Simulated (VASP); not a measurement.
# Adsorption of C2H2 on the (0 0 1) face of PtSe2, part 3 of 6

Aim: how strongly C2H2 binds to the (0 0 1) face of PtSe2, and how it shifts the vacuum level. The molecule starts over a hollow site, flat. The start is a cell from a database of measured crystal structures.

VASP 6.6.1, plane waves and PAW; the level of theory is named at each step.

So far. Step 2 (Surface relaxation): The run ended after 5 ionic steps, 0.010 eV below its first step, once the forces on the free atoms met EDIFFG = -0.03. Step 3 (Potential and states of the slab): The vacuum level lies 5.75 eV above the highest filled level at the upper face; both faces agree, as the slab has next to no dipole.

The database entry behind the starting cell has ideal inner coordinates that were not refined, so it need not match the best structure at ambient conditions.

## Step 4: The free molecule

This step: PBEsol; plane waves and PAW (C, H) (VASP 6.6.1).

System of this step: HC (C2H2). The cell holds 4 atoms: 2 C and 2 H. Cell: a = 14.000 Å, b = 14.500 Å, c = 12.000 Å, α = 90.0°, β = 90.0°, γ = 90.0°. Vacuum lies along a, b and c.

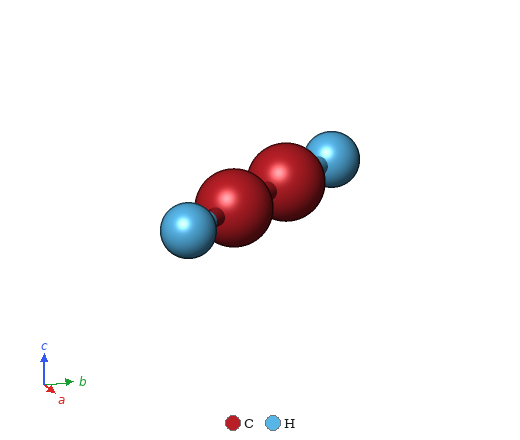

The cell of this step (carbon red, hydrogen blue).

The adsorption energy needs the molecule on its own, relaxed in a large box with the same cutoff and functional.

Contents of INCAR:

```
SYSTEM = HC
PREC = Normal
ENCUT = 400
EDIFF = 1E-05
NELM = 120
ISMEAR = 0
SIGMA = 0.01
LREAL = Auto
ALGO = Fast
GGA = PS
NBANDS = 11
LORBIT = 11
LWAVE = .FALSE.
LCHARG = .FALSE.
NCORE = 4
LASPH = .TRUE.
IBRION = 2
NSW = 40
ISIF = 2
EDIFFG = -0.03
POTIM = 0.4
MAXMIX = 40
ISYM = 0
```

Contents of POSCAR:

```
HC
1.0
   14.0000000000      0.0000000000      0.0000000000
    0.0000000000     14.5000000000      0.0000000000
    0.0000000000      0.0000000000     12.0000000000
C H
2 2
Direct
    0.4688313900      0.5286680300      0.5000000000
    0.5311686100      0.4713319700      0.5000000000
    0.4140893400      0.5790151500      0.5000000000
    0.5859106600      0.4209848500      0.5000000000
```

Contents of KPOINTS:

```
Automatic mesh
0
Gamma
1 1 1
0 0 0
```

PAW data sets: C and H (PBE family, release 64).

Command:

```bash
$ mpirun -np 4 vasp_gam
```

What it wrote:

```text
[banner, memory and clock lines left out]
running    4 mpi-ranks, on    1 nodes
 distrk:  each k-point on    4 cores,    1 groups
 distr:  one band on    4 cores,    1 groups

 POSCAR found type information on POSCAR C H
 POSCAR found :  2 types and       4 ions
|                                                                             |
|               ----> ADVICE to this user running VASP <----                  |
|                                                                             |
|     You have a (more or less) 'small supercell' and for smaller cells       |
|     it is recommended to use the reciprocal-space projection scheme!        |
|     The real-space optimization is not efficient for small cells and it     |
|     is also less accurate ...                                               |
|     Therefore, set LREAL=.FALSE. in the INCAR file.                         |
|                                                                             |

 [... a notice as in an earlier step ...]

 LDA part: xc-table for (Slater+PW92), standard interpolation
 POSCAR, INCAR and KPOINTS ok, starting setup
 FFT: planning ... GRIDC
 FFT: planning ... GRID_SOFT
 FFT: planning ... GRID
 WAVECAR not read
 entering main loop
       N       E                     dE             d eps       ncg     rms          rms(c)
DAV:   1     0.819331185339E+02    0.81933E+02   -0.18375E+03    30   0.355E+02
DAV:   2     0.482242706455E+01   -0.77111E+02   -0.76959E+02    44   0.722E+01
DAV:   3    -0.246246442668E+02   -0.29447E+02   -0.29421E+02    36   0.657E+01
DAV:   4    -0.267652601603E+02   -0.21406E+01   -0.21405E+01    33   0.186E+01
DAV:   5    -0.267760862840E+02   -0.10826E-01   -0.10824E-01    28   0.132E+00    0.921E+00
RMM:   6    -0.238316221145E+02    0.29445E+01   -0.40236E+00    22   0.108E+01    0.473E+00
RMM:   7    -0.232669724441E+02    0.56465E+00   -0.42424E+00    22   0.106E+01    0.201E+00
RMM:   8    -0.233252025551E+02   -0.58230E-01   -0.10429E+00    22   0.553E+00    0.141E+00
RMM:   9    -0.232164335875E+02    0.10877E+00   -0.15424E-01    22   0.235E+00    0.519E-01
RMM:  10    -0.232144847443E+02    0.19488E-02   -0.10445E-01    22   0.168E+00    0.104E-01
RMM:  11    -0.232171238125E+02   -0.26391E-02   -0.15082E-02    22   0.753E-01    0.766E-02
RMM:  12    -0.232240640559E+02   -0.69402E-02   -0.28947E-02    22   0.780E-01    0.243E-01
RMM:  13    -0.232259538854E+02   -0.18898E-02   -0.69753E-03    22   0.440E-01    0.932E-02
RMM:  14    -0.232271456389E+02   -0.11918E-02   -0.41107E-03    22   0.331E-01    0.235E-02
RMM:  15    -0.232296032392E+02   -0.24576E-02   -0.52373E-04    22   0.135E-01    0.298E-02
RMM:  16    -0.232305462677E+02   -0.94303E-03   -0.82103E-04    22   0.130E-01    0.242E-02
RMM:  17    -0.232308399008E+02   -0.29363E-03   -0.11060E-04    21   0.647E-02    0.337E-02
RMM:  18    -0.232309585263E+02   -0.11863E-03   -0.22299E-04    22   0.657E-02    0.300E-03
RMM:  19    -0.232310103319E+02   -0.51806E-04   -0.73470E-05    22   0.412E-02    0.966E-03
RMM:  20    -0.232310234570E+02   -0.13125E-04   -0.66625E-06    17   0.145E-02    0.517E-03
RMM:  21    -0.232310315474E+02   -0.80903E-05   -0.47363E-06    17   0.109E-02
   1 F= -.23231032E+02 E0= -.23231032E+02  d E =-.232310E+02
 curvature:   0.00 expect dE= 0.000E+00 dE for cont linesearch  0.000E+00
 trial: gam= 0.00000 g(F)=  0.477E-01 g(S)=  0.000E+00 ort = 0.000E+00 (trialstep = 0.100E+01)
 search vector abs. value=  0.477E-01
 bond charge predicted
       N       E                     dE             d eps       ncg     rms          rms(c)
DAV:   1    -0.231479719403E+02    0.83052E-01   -0.31179E+00    36   0.135E+01    0.700E-01
RMM:   2    -0.231368474569E+02    0.11124E-01   -0.10533E-01    22   0.199E+00    0.797E-01
RMM:   3    -0.231340613366E+02    0.27861E-02   -0.16192E-02    22   0.104E+00    0.217E-01
RMM:   4    -0.231369508943E+02   -0.28896E-02   -0.67729E-03    22   0.507E-01    0.129E-01
RMM:   5    -0.231366358176E+02    0.31508E-03   -0.37563E-03    22   0.343E-01    0.377E-02
RMM:   6    -0.231371346674E+02   -0.49885E-03   -0.92809E-04    22   0.192E-01    0.455E-02
RMM:   7    -0.231372458552E+02   -0.11119E-03   -0.25658E-04    24   0.988E-02    0.567E-02
RMM:   8    -0.231372334050E+02    0.12450E-04   -0.88495E-04    22   0.140E-01    0.106E-02
RMM:   9    -0.231372549126E+02   -0.21508E-04   -0.92496E-05    21   0.659E-02    0.127E-02
RMM:  10    -0.231372679499E+02   -0.13037E-04   -0.30552E-05    20   0.283E-02    0.144E-02
RMM:  11    -0.231372774651E+02   -0.95152E-05   -0.12488E-05    17   0.182E-02
   2 F= -.23137277E+02 E0= -.23137277E+02  d E =0.937541E-01
[...]
3 F= -.23235065E+02 E0= -.23235065E+02  d E =-.403372E-02
[...]
4 F= -.23237996E+02 E0= -.23237996E+02  d E =-.293040E-02
[...]
5 F= -.23241351E+02 E0= -.23241351E+02  d E =-.628526E-02
 curvature:  -0.38 expect dE=-0.301E-04 dE for cont linesearch -0.192E-06
 ZBRENT: interpolating
 opt :   0.4678  next Energy=   -23.241351 (dE=-0.629E-02)
 bond charge predicted
       N       E                     dE             d eps       ncg     rms          rms(c)
DAV:   1    -0.232413493300E+02   -0.48644E-05   -0.69240E-05    22   0.669E-02    0.278E-03
RMM:   2    -0.232413504182E+02   -0.10882E-05   -0.20520E-06    17   0.945E-03
   6 F= -.23241350E+02 E0= -.23241350E+02  d E =-.628515E-02
 curvature:  -0.37 expect dE=-0.125E-04 dE for cont linesearch -0.374E-05
 trial: gam= 0.00349 g(F)=  0.338E-04 g(S)=  0.000E+00 ort = 0.646E-03 (trialstep = 0.760E+00)
 search vector abs. value=  0.388E-04
 reached required accuracy - stopping structural energy minimisation
```

It took 26 s on 4 MPI ranks of Intel Xeon 6975P-C (Granite Rapids), shared host; peak memory 1.1 GiB.

From OUTCAR (step 4):

```text
 Found      1 irreducible k-points:

   k-points           NKPTS =      1   k-points in BZ     NKDIM =      1   number of bands    NBANDS=     11

   dimension x,y,z NGX =    70 NGY =   72 NGZ =   60
   dimension x,y,z NGXF=   140 NGYF=  144 NGZF=  120

   ENCUT  =  400.0 eV  29.40 Ry    5.42 a.u.  22.83 23.65 19.57*2*pi/ulx,y,z

   NELECT =      10.0000    total number of electrons

 E-fermi :  -7.0107

 k-point     1 :       0.0000    0.0000    0.0000
  band No.  band energies     occupation
      1     -18.4394      2.00000
      2     -13.8209      2.00000
      3     -11.9739      2.00000
      4      -7.1001      2.00000
      5      -7.0998      2.00000
      6      -0.3463      0.00000
      7      -0.3381      0.00000
      8      -0.2209      0.00000
      9       0.2033      0.00000
     10       0.5328      0.00000
    ...

  Total       -0.3742807     -0.3844388     -0.4370077     -0.0605566     -0.0000015      0.0000005
  in kB       -0.2461675     -0.2528486     -0.2874236     -0.0398286     -0.0000010      0.0000004
  external PRESSURE =      -0.2621466 kB  Pullay stress =       0.0000000 kB

  energy-cutoff  :      400.00
  volume of cell :     2436.00
      direct lattice vectors                 reciprocal lattice vectors
    14.000000000  0.000000000  0.000000000     0.071428571  0.000000000  0.000000000
     0.000000000 14.500000000  0.000000000     0.000000000  0.068965517  0.000000000
     0.000000000  0.000000000 12.000000000     0.000000000  0.000000000  0.083333333

 POSITION                                       TOTAL-FORCE (eV/Angst)
 -----------------------------------------------------------------------------------
      6.56297      7.66633      6.00000         0.010166     -0.008545      0.000003
      7.43703      6.83367      6.00000        -0.010227      0.008599      0.000002
      5.78513      8.40726      6.00000        -0.011309      0.011470     -0.000002
      8.21486      6.09274      6.00000         0.011371     -0.011524     -0.000002
 -----------------------------------------------------------------------------------
    total drift:                               -0.000015     -0.000008      0.000015

  FREE ENERGIE OF THE ION-ELECTRON SYSTEM (eV)
  ---------------------------------------------------
  free  energy   TOTEN  =       -23.2413504182 eV

  energy  without entropy=      -23.2413504182  energy(sigma->0) =      -23.24135042

 total charge
# of ion       s       p       d       tot
------------------------------------------
    1        0.904   1.745   0.000   2.649
    2        0.904   1.745   0.000   2.649
    3        0.614   0.049   0.000   0.664
    4        0.614   0.049   0.000   0.664
--------------------------------------------------
tot          3.037   3.590   0.000   6.627

[... 1 part as in an earlier step ...]

[... 3 further parts left out ...]
```

Relaxation path:

| step | energy less that of the first step (eV) | largest force (eV/Å) |
| --- | --- | --- |
| 1 | 0.0000 | 0.6363 |
| 2 | 0.0938 | 5.2814 |
| 3 | -0.0040 | 0.4747 |
| 4 | -0.0070 | 0.3658 |
| 5 | -0.0103 | 0.0312 |
| 6 | -0.0103 | 0.0162 |

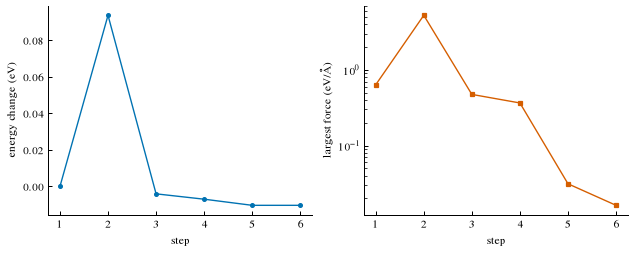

Energy and largest force along the relaxation.

The atoms that moved most (Å):

| atom | dx | dy | dz | length |
| --- | --- | --- | --- | --- |
| H3 | -0.012 | 0.012 | 0.000 | 0.017 |
| H4 | 0.012 | -0.012 | 0.000 | 0.017 |

Final coordinates:

```xyz
4
Lattice="14.0000 0.0000 0.0000 0.0000 14.5000 0.0000 0.0000 0.0000 12.0000" Properties=species:S:1:pos:R:3
C     6.5630    7.6663    6.0000
C     7.4370    6.8337    6.0000
H     5.7851    8.4073    6.0000
H     8.2149    6.0927    6.0000
```

This step gave:

```yaml
electronic_cycles: 54
electrons: 10
free_energy_toten: -23.24 eV
gap_between_the_highest_filled_and_lowest_empty_level: 6.753 eV
```

The run ended after 6 ionic steps, 0.010 eV below its first step, once the forces on the free atoms met EDIFFG = -0.03.

Energy at zero smearing: -23.24135 eV.

(Continued in part 4 of 6.)

[Lines on the potential files, build, host, timing and source positions are cut from VASP's logs without a mark.]

[Logs are printed without paths, hosts, clocks, repeated set-up lines and the standing remarks that a program may print on its own settings, such as how far it seeks lower states.]

[Hosts, paths, dates, database ids (printed as entryN), source tags and the programs' standing remarks are cut or masked in the printed files.]

[Runs that stopped without an error message from VASP are left out.]

[In band tables of VASP the shares of atoms and orbitals are scaled to a sum of 1 inside the atoms' spheres.]
